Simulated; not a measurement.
# Which line is the isotropic one? ³¹P in Li₂FeP₂O₇

Li₂FeP₂O₇ in the monoclinic space group C2/c. Each Fe ion has spin 2; the little of its spin density that sits at the other nuclei shifts their NMR lines. That density was computed with r²SCAN, relaxed atoms and all moments parallel, and scaled down to the polarisation that a field gives above the ordering temperature, as S(S + 1)/(T − θ), with θ set to zero, which leaves the size of the shifts rough. The spread of the sidebands comes from the dipole fields of the ions. The spectra are drawn for 9.4 T (162.2 MHz) and 320 K, with lines of a set width; real ones are often much broader and then run together.

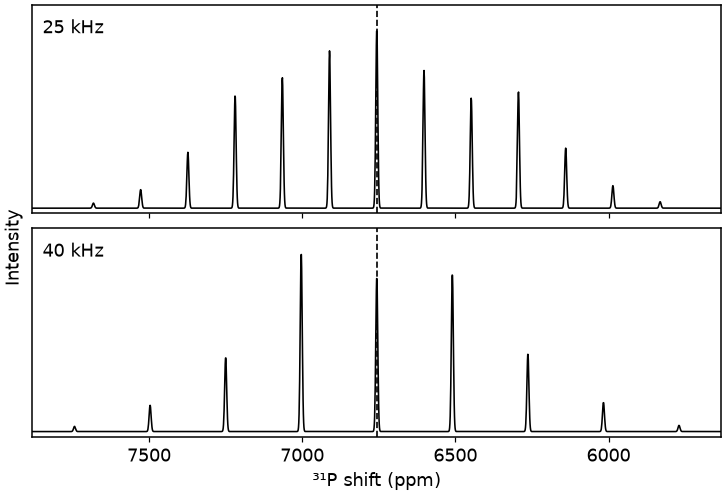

The isotropic line stands at 6756 ppm (dashed) in both spectra. All others are sidebands, 154 ppm apart at 25 kHz and 247 ppm at 40 kHz, so they move when the rate changes and give themselves away. Faster spinning also leaves fewer of them. Orbital shifts and those from an anisotropic g aren't included. The moment is taken as spin alone, though Fe in this state can carry an orbital part. Whether Li₂FeP₂O₇ takes this structure at room conditions isn't tested here.

Measured cost: 1.9 min on 4 threads of Intel Xeon Platinum 8488C (Sapphire Rapids), shared host (SCF and fields at the nuclei, r2SCAN, spin-polarised, Li2FeP2O7, 24 atoms, k-mesh 5×5×4, cutoff 500 eV).
